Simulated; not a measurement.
# Charge states of Si_Ca in CaO

Si on a Ca site (Si_Ca) in CaO (Fm3̄m), in a supercell of 54 atoms, by r²SCAN. Formation energies are given with chemical potentials of the pure elements. For Ca that is the Ca-rich limit. Other conditions shift all charge states alike, by an amount that depends on the compounds of Si too. Each straight piece belongs to one charge state, whose charge is the slope; dots mark the transition levels.

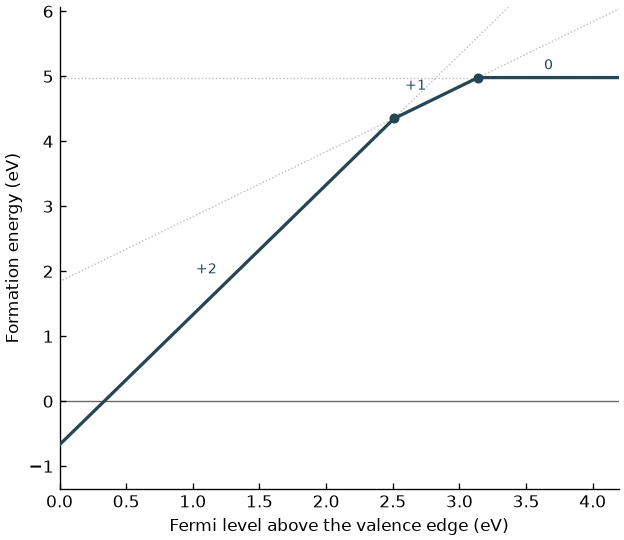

From the valence edge to the conduction edge the lowest charge state goes +2 → +1 → 0. The transition levels are ε(+2/+1) = 2.51 eV and ε(+1/0) = 3.14 eV above the valence edge. The formation energy is negative below about 0.3 eV; the crystal would take up the defect until the Fermi level leaves that range.

| charge state | formation energy at the valence edge (eV) | at the conduction edge (eV) |
| --- | --- | --- |
| +2 | −0.67 | 7.72 |
| +1 | 1.84 | 6.04 |
| 0 | 4.98 | 4.98 |

Charge states from +2 to −1 were run. In charge state −1 carriers would sit in a band of the host, so it is left out. The corrections for finite cell size reach 0.29 eV. The gap is 4.20 eV in r²SCAN, as a rule still less than the measured one. Si is taken from the pure element. If one of its compounds is more stable under these conditions, the defect costs more, by the same amount in every charge state.

Values given without a source come from calculations.

Measured cost of this study's runs, whether or not they are used above, all on 4 threads of Arm Neoverse V2, shared host:

| run | level | formula | atoms | charge | k-mesh | cutoff | runs | wall time |
| --- | --- | --- | --- | --- | --- | --- | --- | --- |
| relaxation of atoms | r2SCAN, spin-polarised | Ca26SiO27 | 54 | -1 | 1×1×1 | 500 eV | 1 | 9.8 min |
| relaxation of atoms | r2SCAN | Ca26SiO27 | 54 | 0 | 1×1×1 | 500 eV | 1 | 3.1 min |
| relaxation of atoms | r2SCAN, spin-polarised | Ca26SiO27 | 54 | +1 | 1×1×1 | 500 eV | 1 | 7.1 min |
| relaxation of atoms | r2SCAN | Ca26SiO27 | 54 | +2 | 1×1×1 | 500 eV | 1 | 1.9 min |
| SCF and bands | r2SCAN | CaO | 2 | 0 | 3×3×3 | 500 eV | 1 | 1.1 s |
| SCF and fields at the nuclei, from a saved state | r2SCAN, spin-polarised | Ca26SiO27 | 54 | -1 | 2×2×2 | 500 eV | 1 | 3.1 min |
| SCF, from a saved state | r2SCAN | Ca26SiO27 | 54 | 0 | 2×2×2 | 500 eV | 4 | 69 s to 1.7 min each |
| SCF and fields at the nuclei, from a saved state | r2SCAN, spin-polarised | Ca26SiO27 | 54 | +1 | 2×2×2 | 500 eV | 1 | 3.9 min |
| SCF, from a saved state | r2SCAN | Ca26SiO27 | 54 | +2 | 2×2×2 | 500 eV | 1 | 1.7 min |
| SCF and bands | r2SCAN | CaO | 2 | 0 | 6×6×6 | 500 eV | 1 | 1.3 s |
| place-levels (post-processing) | r2SCAN | Ca26SiO27 | 54 | 0 | – | – | 1 | 0.41 s |

Each time is that of one step. Some steps read the files of earlier runs, which need not all be listed here.
